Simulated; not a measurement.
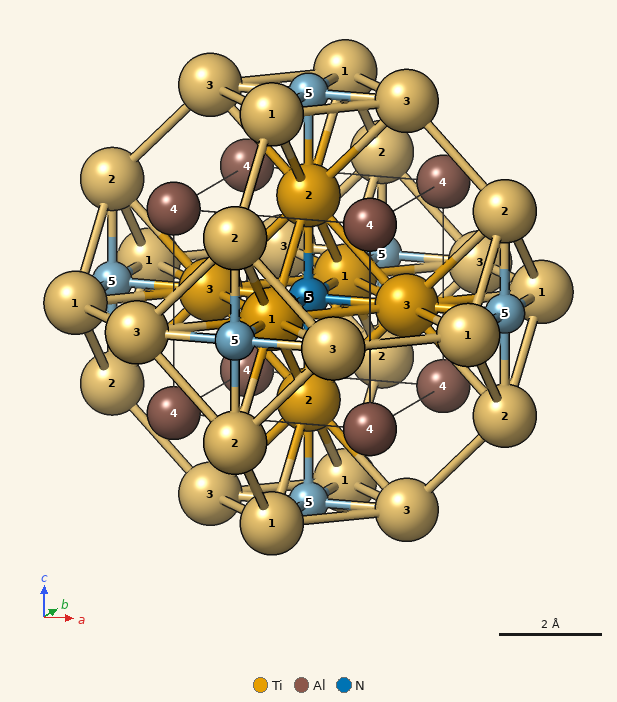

**Figure 1.** The structure (ball-and-stick view of the cell of the calculation, seen slightly off an axis; neighbours outside the cell are drawn fainter; atoms are numbered from 1 in the order of the input).

**Band-structure calculation, with input and output: Ti3AlN (part 1 of 2)**

The run: band-structure calculation of Ti3AlN (Pm-3m, 5 atoms in the cell). Method and program: DFT r2SCAN, scalar-relativistic, plane waves, PAW, spin-polarised.

The structure derives from a Materials Project entry. Figures and captions count atoms from 1; the log counts them from 0 in places.

**The input**
```yaml
crystal:
  lattice:
    - [4.1266695298, 0.0, 0.0]
    - [0.0, 4.1266695298, 0.0]
    - [0.0, 0.0, 4.1266695298]
  atoms:
    - { symbol: Ti, position: [0.5, 0.0, 0.5], spin: 1.0 }
    - { symbol: Ti, position: [0.5, 0.5, 0.0], spin: 1.0 }
    - { symbol: Ti, position: [0.0, 0.5, 0.5], spin: 1.0 }
    - { symbol: Al, position: [0.0, 0.0, 0.0] }
    - { symbol: "N", position: [0.5, 0.5, 0.5] }
basis:
  ecutwfc: 500
kpoints:
  mp_grid: { grid: [10, 10, 10] }
  band_path:
    path:
      - [[0.0, 0.0, 0.0], [0.0, 0.5, 0.0], [0.5, 0.5, 0.0], [0.0, 0.0, 0.0], [0.5, 0.5, 0.5], [0.0, 0.5, 0.0]]
      - [[0.5, 0.5, 0.5], [0.5, 0.5, 0.0]]
    npoints: 14
hamiltonian:
  xc: r2scan
scf:
  occupations: { method: gaussian, width: 0.1 }
  n_extra_bands: 12
output:
  forces: true
  stress: true
  eigenvalues: true
  populations: true
  dos: { projected: true, de: 0.02, nscf_kmesh: { grid: [15, 15, 15] } }
  bader: true
  write_density: true
  write_potential: true
  elf: true
  volumetric_format: npy
magnetization:
  spin_polarized: true
```

Hardware: 1 thread of Intel Xeon (Granite Rapids), 32 GiB of memory available, shared host.

Launch command:
```bash
dft run input.yaml --threads 1 --pin off --max-ram 2560MiB --backend cpu --events-out ev --progress --plain --runs-dir out
```

**Log**
```
scf.n_extra_bands = 12 over 22 filled bands (N_el = 44.0): the run solves 34 bands
Engine: dft, x86_64-unknown-linux-gnu
Pseudopotentials: kind: paw
Pseudopotential: Ti, paw, valence charge 12, recommended cutoff 500 eV (meta_gga), Ti.paw
Pseudopotential: Al, paw, valence charge 3, recommended cutoff 500 eV (meta_gga), Al.paw
Pseudopotential: N, paw, valence charge 5, recommended cutoff 500 eV (meta_gga), N.paw
Functional definition: r2SCAN
  parameter k0 = 0.174
  parameter k1 = 0.065
  parameter a1 = 4.9479
  exchange = r2scan_x(k0 = k0, k1 = k1, a1 = a1)
  correlation = r2scan_c
Crystal: 5 atoms, lattice volume = 70.275 Å³
Basis set: ecut = 500 eV, 1791 PW (Γ), exchange–correlation on 128×128×128 points (64 copies of the dense FFT grid, shifted against one another)
Bands: 34, of which v1, the nominal top of the filled ones, is band 22 counted from 1 (21 counted from 0)
Symmetry: 48 space group operations
Space group: Pm-3m (ITA 221), of the structure as read, at distance tolerance 4.1e-5 Å
Magnetic group: BNS 221.92 (UNI 1594), of the structure as read, at distance tolerance 4.1e-5 Å
k-points: 56 of 1000
Non-local potential: Ti, projectors of the file, l = 0: 3, l = 1: 2, l = 2: 3, l = 3: 1
Non-local potential: Al, projectors of the file, l = 0: 2, l = 1: 2, l = 2: 1
Non-local potential: N, projectors of the file, l = 0: 2, l = 1: 2, l = 2: 1
PAW form: soft (Blöchl's): semilocal exchange-correlation on the pseudo side does not see the compensation charge
PAW frozen core: Ti, regenerated for the run's functional (the file was generated under x = pbe(κ = 0.804, μ = 0.2195149727645171), c = pbe(β = 0.06672455060314922))
PAW frozen core: Al, regenerated for the run's functional (the file was generated under x = pbe(κ = 0.804, μ = 0.2195149727645171), c = pbe(β = 0.06672455060314922))
PAW frozen core: N, regenerated for the run's functional (the file was generated under x = pbe(κ = 0.804, μ = 0.2195149727645171), c = pbe(β = 0.06672455060314922))
PAW one-centre angular grid: Ti, 590 points (default); XC on 160 Gauss nodes
PAW one-centre angular grid: Al, 302 points (default); XC on 160 Gauss nodes
PAW one-centre angular grid: N, 302 points (default); XC on 160 Gauss nodes
Initial density: superposition of atomic densities (chi_scale 0.1, normalization cell, long waves kept (reshape's long-wave potential 0.01 eV rms))
Starting moments: Σ|m| = 3 μB on 3 of 5 sites
Initial wavefunctions: pseudopotential atomic-orbital guess
Functional: x = r2scan, c = r2scan; τ floored in thin density (d = 2e-4 eV/Å³)
SCF iter   1: F=—  HF=-8443.146169 eV  |F-HF|=—  |Δ(HF+E_count)|=         —  Δρ=3.41e-2 (↑3.41e-2 ↓2.08e-2)  dr2=1.69e0  dr2_τ=9.21e-2  dr2_m=2.24e-1  M=2.027 μB ∫|m|=2.160 μB  β_m=0.92  ethr=3.10e-3  ⟨swp⟩=5.3  Hψ=14243  notcnv=0
Mixer restart at iter 1: flushing history
preconditioner: auto → Kerker (q_TF=auto, 2.523 Å⁻¹)  [metal: Δε(μ)=0.033 eV  Ē_g=8.218 eV  σ=0.100 eV  W_gap=0.18  n_scr=18 (ndim 8)  ℏωp=19.8 eV  f_vac=0.000  D(μ)=5.02/eV (n_scr^D=56)]
spin=Collinear: Kerker preconditioning applied to the charge; magnetization (m = ρ↑ − ρ↓) channel mixes plain (no charge-response kernel on spin).
SCF iter   2: F=—  HF=-8443.105508 eV  |F-HF|=—  |Δ(HF+E_count)|=   4.07e-2  Δρ=1.40e-2 (↑1.40e-2 ↓1.24e-2)  dr2=5.86e-1  dr2_τ=3.77e-3  dr2_m=5.84e-3  M=1.927 μB ∫|m|=2.123 μB  β_m=1.00  ethr=3.10e-3  ⟨swp⟩=2.1  Hψ=5656  notcnv=0  defer=487  κ⁻¹=1.0e0(r=1)
SCF iter   3: F=—  HF=-8443.151185 eV  |F-HF|=—  |Δ(HF+E_count)|=   4.57e-2  Δρ=7.64e-3 (↑7.64e-3 ↓7.64e-3)  dr2=1.18e-1  dr2_τ=2.04e-3  dr2_m=6.48e-4  M=1.795 μB ∫|m|=2.025 μB  β_m=1.00  ethr=1.33e-3  ⟨swp⟩=2.0  Hψ=5731  notcnv=0  defer=487  κ⁻¹=1.2e-1(r=2)
SCF iter   4: F=—  HF=-8443.429645 eV  |F-HF|=—  |Δ(HF+E_count)|=         —  Δρ=1.16e-2 (↑1.05e-2 ↓1.16e-2)  dr2=7.20e-2  dr2_τ=3.87e-3  dr2_m=5.69e-2  M=1.140 μB ∫|m|=1.349 μB  β_m=0.84  ethr=2.68e-4  ⟨swp⟩=1.5  Hψ=4831  notcnv=0  defer=476
Mixer restart at iter 4: flushing history
SCF iter   5: F=—  HF=-8443.502416 eV  |F-HF|=—  |Δ(HF+E_count)|=   7.28e-2  Δρ=8.62e-3 (↑7.89e-3 ↓8.62e-3)  dr2=5.04e-2  dr2_τ=1.61e-3  dr2_m=3.05e-2  M=0.783 μB ∫|m|=0.954 μB  β_m=1.00  ethr=1.64e-4  ⟨swp⟩=1.9  Hψ=4339  notcnv=0  defer=486  κ⁻¹=1.0e0(r=1)
SCF iter   6: F=—  HF=-8443.535663 eV  |F-HF|=—  |Δ(HF+E_count)|=   3.32e-2  Δρ=1.88e-3 (↑1.74e-3 ↓1.88e-3)  dr2=9.43e-3  dr2_τ=7.41e-5  dr2_m=1.18e-3  M=-0.238 μB ∫|m|=0.242 μB  β_m=1.00  ethr=1.15e-4  ⟨swp⟩=2.0  Hψ=6975  notcnv=0  defer=486  κ⁻¹=7.1e-3(r=2)
SCF iter   7: F=—  HF=-8443.542253 eV  |F-HF|=—  |Δ(HF+E_count)|=   6.59e-3  Δρ=1.01e-3 (↑1.01e-3 ↓9.04e-4)  dr2=4.65e-3  dr2_τ=1.86e-5  dr2_m=1.24e-4  M=-0.246 μB ∫|m|=0.266 μB  β_m=1.00  ethr=2.14e-5  ⟨swp⟩=2.8  Hψ=7065  notcnv=0  defer=399  κ⁻¹=7.0e-3(r=3)
SCF iter   8: F=—  HF=-8443.544557 eV  |F-HF|=—  |Δ(HF+E_count)|=   2.30e-3  Δρ=1.31e-3 (↑1.14e-3 ↓1.31e-3)  dr2=5.47e-4  dr2_τ=4.68e-5  dr2_m=8.52e-4  M=-0.212 μB ∫|m|=0.255 μB  β_m=0.61  ethr=1.06e-5  ⟨swp⟩=2.0  Hψ=6307  notcnv=0  defer=437  κ⁻¹=2.2e-3(r=4)
SCF iter   9: F=—  HF=-8443.549322 eV  |F-HF|=—  |Δ(HF+E_count)|=   4.76e-3  Δρ=8.67e-4 (↑8.67e-4 ↓7.17e-4)  dr2=4.13e-4  dr2_τ=8.57e-6  dr2_m=3.08e-4  M=-0.040 μB ∫|m|=0.069 μB  β_m=1.00  ethr=1.24e-6  ⟨swp⟩=2.1  Hψ=6381  notcnv=0  defer=454  κ⁻¹=6.3e-4(r=5)
SCF iter  10: F=—  HF=-8443.549507 eV  |F-HF|=—  |Δ(HF+E_count)|=   1.85e-4  Δρ=5.95e-4 (↑5.95e-4 ↓5.85e-4)  dr2=1.14e-5  dr2_τ=1.21e-5  dr2_m=2.20e-4  M=-0.039 μB ∫|m|=0.054 μB  β_m=1.00  ethr=9.38e-7  ⟨swp⟩=2.0  Hψ=6411  notcnv=0  defer=433  κ⁻¹=3.9e-4(r=6)
SCF iter  11: F=—  HF=-8443.549486 eV  |F-HF|=—  |Δ(HF+E_count)|=   2.08e-5  Δρ=2.42e-4 (↑2.42e-4 ↓1.77e-4)  dr2=6.09e-6  dr2_τ=1.41e-6  dr2_m=2.62e-5  M=0.001 μB ∫|m|=0.008 μB  β_m=0.43  ethr=2.58e-8  ⟨swp⟩=3.0  Hψ=7255  notcnv=0  defer=408  κ⁻¹=1.3e-4(r=7)
SCF iter  12: F=—  HF=-8443.549540 eV  |F-HF|=—  |Δ(HF+E_count)|=   5.42e-5  Δρ=1.00e-4 (↑1.00e-4 ↓5.13e-5)  dr2=2.98e-6  dr2_τ=1.90e-7  dr2_m=2.92e-6  M=0.004 μB ∫|m|=0.005 μB  β_m=0.94  ethr=1.38e-8  ⟨swp⟩=2.2  Hψ=6420  notcnv=0  defer=398  κ⁻¹=4.8e-6(r=8)
SCF iter  13: F=—  HF=-8443.549560 eV  |F-HF|=—  |Δ(HF+E_count)|=   1.92e-5  Δρ=1.79e-5 (↑1.62e-5 ↓1.79e-5)  dr2=1.97e-7  dr2_τ=9.24e-9  dr2_m=1.07e-7  M=0.004 μB ∫|m|=0.004 μB  β_m=1.00  ethr=6.78e-9  ⟨swp⟩=2.1  Hψ=6362  notcnv=0  defer=397  κ⁻¹=1.9e-6(r=8)
SCF iter  14: F=—  HF=-8443.549564 eV  |F-HF|=—  |Δ(HF+E_count)|=   4.67e-6  Δρ=9.77e-6 (↑9.77e-6 ↓8.81e-6)  dr2=7.07e-8  dr2_τ=2.62e-9  dr2_m=3.13e-8  M=0.001 μB ∫|m|=0.001 μB  β_m=0.46  ethr=4.47e-10  ⟨swp⟩=2.0  Hψ=6371  notcnv=0  defer=396  κ⁻¹=4.1e-6(r=8)
SCF iter  15: F=—  HF=-8443.549565 eV  |F-HF|=—  |Δ(HF+E_count)|=   1.10e-6  Δρ=4.14e-6 (↑4.14e-6 ↓3.42e-6)  dr2=2.02e-8  dr2_τ=2.61e-10  dr2_m=3.03e-9  M=0.000 μB ∫|m|=0.000 μB  β_m=0.30  ethr=1.61e-10  ⟨swp⟩=2.1  Hψ=6379  notcnv=0  defer=396  κ⁻¹=8.5e-7(r=8)
SCF iter  16: F=—  HF=-8443.549565 eV  |F-HF|=—  |Δ(HF+E_count)|=   7.04e-8  Δρ=2.84e-6 (↑2.84e-6 ↓2.51e-6)  dr2=3.19e-9  dr2_τ=1.30e-10  dr2_m=3.75e-9  M=-0.000 μB ∫|m|=0.000 μB  β_m=1.00  ethr=4.59e-11  ⟨swp⟩=2.0  Hψ=6339  notcnv=0  defer=396  κ⁻¹=4.5e-7(r=8)
SCF iter  17: F=—  HF=-8443.549565 eV  |F-HF|=—  |Δ(HF+E_count)|=   1.64e-8  Δρ=1.26e-6 (↑1.26e-6 ↓1.24e-6)  dr2=5.83e-10  dr2_τ=5.47e-11  dr2_m=8.18e-10  M=0.000 μB ∫|m|=0.000 μB  β_m=1.00  ethr=7.25e-12  ⟨swp⟩=2.0  Hψ=6328  notcnv=0  defer=396  κ⁻¹=3.9e-7(r=8)
SCF iter  18: F=—  HF=-8443.549565 eV  |F-HF|=—  |Δ(HF+E_count)|=   2.29e-9  Δρ=2.89e-7 (↑2.89e-7 ↓2.59e-7)  dr2=6.62e-11  dr2_τ=2.27e-12  dr2_m=1.71e-11  M=-0.000 μB ∫|m|=0.000 μB  β_m=1.00  ethr=1.33e-12  ⟨swp⟩=2.9  Hψ=6696  notcnv=0  defer=396  κ⁻¹=9.2e-7(r=8)
SCF iter  19: F=—  HF=-8443.549565 eV  |F-HF|=—  |Δ(HF+E_count)|=  9.24e-10  Δρ=8.03e-7 (↑8.03e-7 ↓7.25e-7)  dr2=2.37e-11  dr2_τ=2.00e-11  dr2_m=3.63e-10  M=-0.000 μB ∫|m|=0.000 μB  β_m=1.00  ethr=1.00e-12  ⟨swp⟩=8.6  Hψ=18202  notcnv=0  κ⁻¹=7.7e-7(r=8)
SCF iter  20: F=-8443.549565 eV  HF=-8443.549565 eV  |F-HF|=5.35e-10  |Δ(HF+E_count)|=   3.27e-9  Δρ=3.03e-7 (↑3.03e-7 ↓2.28e-7)  dr2=1.21e-11  dr2_τ=2.49e-12  dr2_m=4.12e-11  M=0.000 μB ∫|m|=0.000 μB  ethr=1.00e-12  ⟨swp⟩=5.3  Hψ=12958  notcnv=0
SCF 1 converged in 20 iterations: F = -8443.549565 eV  dr2 = 1.21e-11
  greatest PAW one-centre occupation: 1.002 electrons in one spin orbital (limit 2), on the Ti atom at site 2 (counted from 0), in its partial waves of l = 1
```

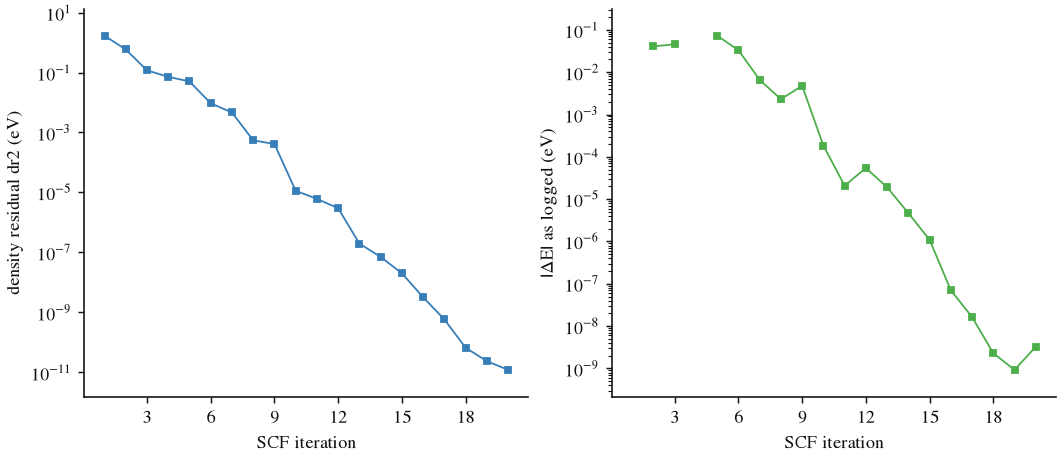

**Figure 2.** Convergence of the self-consistent field: density residual dr2 and size of the energy change against the SCF iteration. The residual falls at every step.

The r2SCAN single point behind this (5 atoms in its input) took 80 s (wall time) on one thread of Intel Xeon 6975P-C (Granite Rapids). The machine was shared, so the time is rough. The program was a development build.
